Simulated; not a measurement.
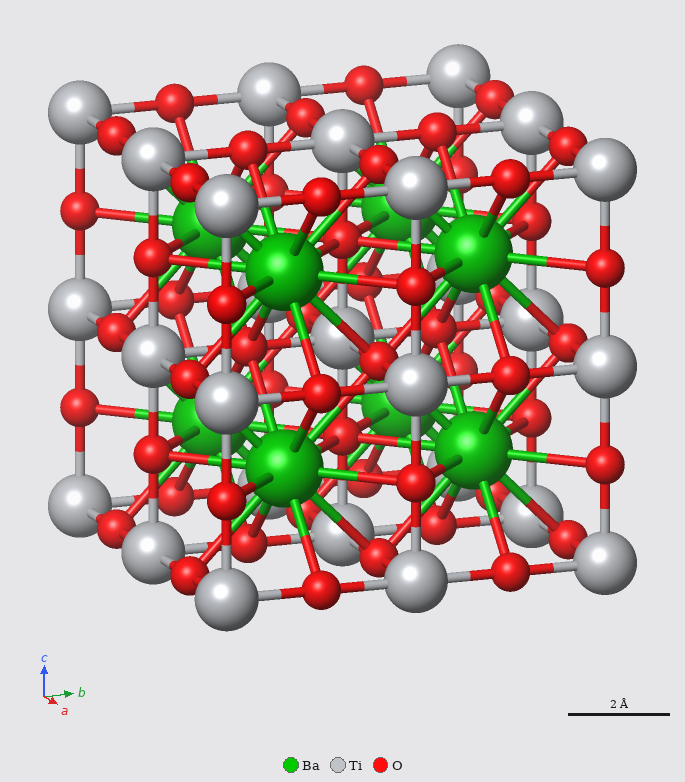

*The input geometry (ball-and-stick view of the cell of the calculation, repeated 2 × 2 × 2, seen slightly off an axis). An atom can appear more than once, as a periodic image.*

Single-point calculation, with input and output: BaTiO3

The run: single-point calculation of BaTiO3 (5 atoms in the cell). Method and program: DFT, r2SCAN, plane waves, PAW, no spin polarisation.

The structure derives from an entry of the Crystallography Open Database. The geometry comes from this level: r2SCAN. It belongs to a series of runs on one base structure; here: volume +3%.

### Input
```yaml
crystal:
  lattice:
    - [4.0336440397, 0.0, 0.0]
    - [0.0, 4.0336440397, 0.0]
    - [0.0, 0.0, 4.0336440397]
  atoms:
    - { symbol: Ba, position: [0.5, 0.5, 0.5] }
    - { symbol: Ti, position: [0.0, 0.0, 0.0] }
    - { symbol: O, position: [0.5, 0.0, 0.0] }
    - { symbol: O, position: [0.0, 0.5, 0.0] }
    - { symbol: O, position: [0.0, 0.0, 0.5] }
kpoints:
  mp_grid: { grid: [6, 6, 6] }
hamiltonian:
  xc: r2scan
scf:
  occupations: { method: fixed }
  n_extra_bands: 5
output:
  forces: true
  stress: true
  eigenvalues: true
```

Launch command:
```bash
dft run input.yaml --threads 2 --pin off --max-ram 3686MiB --backend cpu --events-out ev --progress --plain --runs-dir out
```

### What the program printed
```
scf.n_extra_bands = 5 over 20 filled bands (N_el = 40.0): the run solves 25 bands
Engine: dft, x86_64-unknown-linux-gnu
Pseudopotentials: kind: paw
Pseudopotential: Ba, paw, valence charge 10, recommended cutoff 500 eV (meta_gga), Ba.paw
Pseudopotential: Ti, paw, valence charge 12, recommended cutoff 500 eV (meta_gga), Ti.paw
Pseudopotential: O, paw, valence charge 6, recommended cutoff 500 eV (meta_gga), O.paw
Functional definition: r2SCAN
  parameter k0 = 0.174
  parameter k1 = 0.065
  parameter a1 = 4.9479
  exchange = r2scan_x(k0 = k0, k1 = k1, a1 = a1)
  correlation = r2scan_c
Crystal: 5 atoms, lattice volume = 65.629 Å³
Basis set: ecut = 500 eV, 1743 PW (Γ), exchange–correlation on 120×120×120 points (64 copies of the dense FFT grid, shifted against one another)
Bands: 25, of which v1, the nominal top of the filled ones, is band 20 counted from 1 (19 counted from 0)
Symmetry: 48 space group operations
Space group: Pm-3m (ITA 221), of the structure as read, at distance tolerance 4.0e-5 Å
k-points: 20 of 216
Non-local potential: Ba, projectors of the file, l = 0: 3, l = 1: 2, l = 2: 2, l = 3: 2
Non-local potential: Ti, projectors of the file, l = 0: 3, l = 1: 2, l = 2: 3, l = 3: 1
Non-local potential: O, projectors of the file, l = 0: 2, l = 1: 2, l = 2: 1
PAW form: soft (Blöchl's): semilocal exchange-correlation on the pseudo side does not see the compensation charge
PAW frozen core: Ba, regenerated for the run's functional (the file was generated under x = pbe(κ = 0.804, μ = 0.2195149727645171), c = pbe(β = 0.06672455060314922))
PAW frozen core: Ti, regenerated for the run's functional (the file was generated under x = pbe(κ = 0.804, μ = 0.2195149727645171), c = pbe(β = 0.06672455060314922))
PAW frozen core: O, regenerated for the run's functional (the file was generated under x = pbe(κ = 0.804, μ = 0.2195149727645171), c = pbe(β = 0.06672455060314922))
PAW one-centre angular grid: Ba, 302 points (default); XC on 160 Gauss nodes
PAW one-centre angular grid: Ti, 590 points (default); XC on 160 Gauss nodes
PAW one-centre angular grid: O, 302 points (default); XC on 160 Gauss nodes
Initial density: superposition of atomic densities (neutral atoms: chi_scale 0, normalization atom), corrected by the library's trained network
Initial wavefunctions: pseudopotential atomic-orbital guess
Functional: x = r2scan, c = r2scan; τ floored in thin density (d = 2e-4 eV/Å³)
SCF iter   1: F=—  HF=-10183.678341 eV  |F-HF|=—  |Δ(HF+E_count)|=         —  Δρ=2.21e-2  dr2=4.11e-1  dr2_τ=2.31e-1  ethr=1.77e-3  ⟨swp⟩=4.7  Hψ=2121  notcnv=0  defer=43
preconditioner: auto → Resta (q_TF=auto, 2.512 Å⁻¹)  ε∞=5.1  [insulator: Δε(μ)=2.629 eV  Ē_g=12.747 eV  n_scr=18 (ndim 8)  ℏωp=25.9 eV  f_vac=0.000  ε∞_Penn≈5.1]
SCF iter   2: F=—  HF=-10183.772015 eV  |F-HF|=—  |Δ(HF+E_count)|=   9.37e-2  Δρ=1.20e-2  dr2=6.16e-2  dr2_τ=2.32e-2  ethr=1.03e-3  ⟨swp⟩=3.1  Hψ=1067  notcnv=0  defer=28
SCF iter   3: F=—  HF=-10183.763622 eV  |F-HF|=—  |Δ(HF+E_count)|=   8.39e-3  Δρ=3.69e-3  dr2=6.23e-3  dr2_τ=4.42e-4  ethr=1.54e-4  ⟨swp⟩=2.4  Hψ=732  notcnv=0  defer=43
SCF iter   4: F=—  HF=-10183.762746 eV  |F-HF|=—  |Δ(HF+E_count)|=   8.76e-4  Δρ=1.58e-3  dr2=1.22e-3  dr2_τ=1.85e-4  ethr=1.56e-5  ⟨swp⟩=2.4  Hψ=853  notcnv=0  defer=50
SCF iter   5: F=—  HF=-10183.762574 eV  |F-HF|=—  |Δ(HF+E_count)|=   1.72e-4  Δρ=3.39e-4  dr2=5.97e-5  dr2_τ=4.67e-6  ethr=3.05e-6  ⟨swp⟩=2.0  Hψ=709  notcnv=0  defer=53
SCF iter   6: F=—  HF=-10183.762579 eV  |F-HF|=—  |Δ(HF+E_count)|=   4.62e-6  Δρ=8.22e-5  dr2=5.30e-6  dr2_τ=3.30e-7  ethr=1.49e-7  ⟨swp⟩=2.7  Hψ=848  notcnv=0  defer=20
SCF iter   7: F=-10183.762579 eV  HF=-10183.762579 eV  |F-HF|=9.11e-9  |Δ(HF+E_count)|=   4.27e-7  Δρ=7.60e-6  dr2=2.99e-8  dr2_τ=9.39e-9  ethr=2.50e-10  ⟨swp⟩=9.1  Hψ=3110  notcnv=0
SCF 1 converged in 7 iterations: F = -10183.762579 eV  dr2 = 2.99e-8
  greatest PAW one-centre occupation: 0.999 electrons in one spin orbital (limit 2), on the Ti atom at site 1 (counted from 0), in its partial waves of l = 0
SCF converged after 7 iterations
Free energy (F): -10183.762579 eV
Harris-Foulkes:  -10183.762579 eV  (|F-HF|=9.11e-9)
Internal energy: -10183.762579 eV  (E = F + TS)
E sigma→0 (E₀):  -10183.762579 eV
Fermi energy:    9.668560 eV
--- Per-component energies (eV) ---
  E_band       = -187.612382
  E_kinetic    = 970.505946
  E_local      = -2119.363925  (includes V_loc(G=0)·N_el)
  E_nonlocal   = 199.079359
  E_hartree    = 824.297337
  E_xc         = -474.554892
  E_vxc        = -603.186973  (∫ρ·V_xc dr)
  E_paw        = -6784.359816  (= ΣΔE_a)
  E_vpaw       = -320.012399  (= ΣTr[D̂ρ^β])
  E_aug_tail   = 0.002910  (compensation charges beyond the density's cutoff)
  E_vtau       = 36.770139  (kinetic-family band-sum trace: ∫τ·v_τ [+ j·A + Jᵃ·Aᵃ] dr)
  E_ewald      = -2799.090633
  E_core_change = -0.278864  (= ΣΔE_core)
  E_smearing   = -0.000000  (= −TS)
  E_closure    = 0.000000  (closes the sum)
  Σ components = -10183.762579   (vs F -10183.762579, Δ=0.00e0)
--- Forces (eV/Å), atoms counted from 1 ---
  atom   1  Ba     0.00000000    -0.00000000     0.00000000
  atom   2  Ti    -0.00000000    -0.00000000    -0.00000000
  atom   3  O     -0.00000000    -0.00000000     0.00000000
  atom   4  O      0.00000000     0.00000000    -0.00000000
  atom   5  O      0.00000000    -0.00000000     0.00000000
  max |Σ_I F_I| component: 1.73e-29 eV/Å
--- Stress (GPa, compression-positive) ---
       -5.009148       0.000000       0.000000
       -0.000000      -5.009148       0.000000
        0.000000       0.000000      -5.009148
  P = ⅓ Tr σ = -5.0091 GPa (-50.091 kbar)
--- Band table (eV; the first three rows and the last of 20) ---
  k-point 0: bands = ["-49.3082", "-24.4332", "-24.4332", "-24.4332", "-15.6917", "-8.1062", "-7.4708", "-7.4708", "-0.4647", "-0.4647", "-0.4647", "7.3310", "7.3310", "7.3310", "8.5656", "8.5656", "8.5656", "9.5306", "9.5306", "9.5306", "11.7660", "11.7660", "11.7660", "13.7461", "13.7461"]
  k-point 1: bands = ["-49.3080", "-24.4457", "-24.4327", "-24.4327", "-15.6631", "-8.1191", "-7.4637", "-7.4412", "-0.4254", "-0.4254", "-0.3753", "6.9024", "7.2673", "7.2673", "8.3147", "8.3147", "8.3692", "8.9276", "9.3535", "9.3535", "11.7937", "12.2405", "12.2405", "13.7473", "14.4406"]
  k-point 2: bands = ["-49.3076", "-24.4706", "-24.4318", "-24.4318", "-15.6046", "-8.2219", "-7.4497", "-7.2901", "-0.3441", "-0.3441", "-0.1986", "6.0630", "7.0723", "7.0723", "7.9850", "7.9850", "8.0216", "8.1179", "9.0828", "9.0828", "11.8504", "13.0321", "13.0321", "13.7495", "15.4175"]
  k-point 19: bands = ["-49.3059", "-24.4780", "-24.4780", "-24.4780", "-15.4377", "-7.2488", "-7.2488", "-7.2488", "-1.1269", "-1.1269", "-1.1269", "5.1923", "5.8145", "5.8145", "7.2962", "7.2962", "7.2962", "9.6686", "9.6686", "9.6686", "14.0567", "14.0567", "14.0567", "17.0712", "17.0712"]
```

### Key numbers

- outcome: converged
- space group (tolerance 0.01 Å): Pm-3m (221)
- electrons treated: 40
- free energy: −10183.7626 eV
- Fermi energy: 9.669 eV
- gap on the k-point mesh: 2.10 eV
- pressure: −5.01 GPa
- largest force (length of the vector): under 0.001 eV/Å
- hardware: 2 threads of AMD EPYC (Zen 3), 32 GiB of memory available, shared host
- wall time: 2.2 s (CPU time 4.2 s)
- peak memory: 0.51 GiB

### Remarks

The cell is under a tension of 5.0 GPa at this level, so it is not at its equilibrium volume.
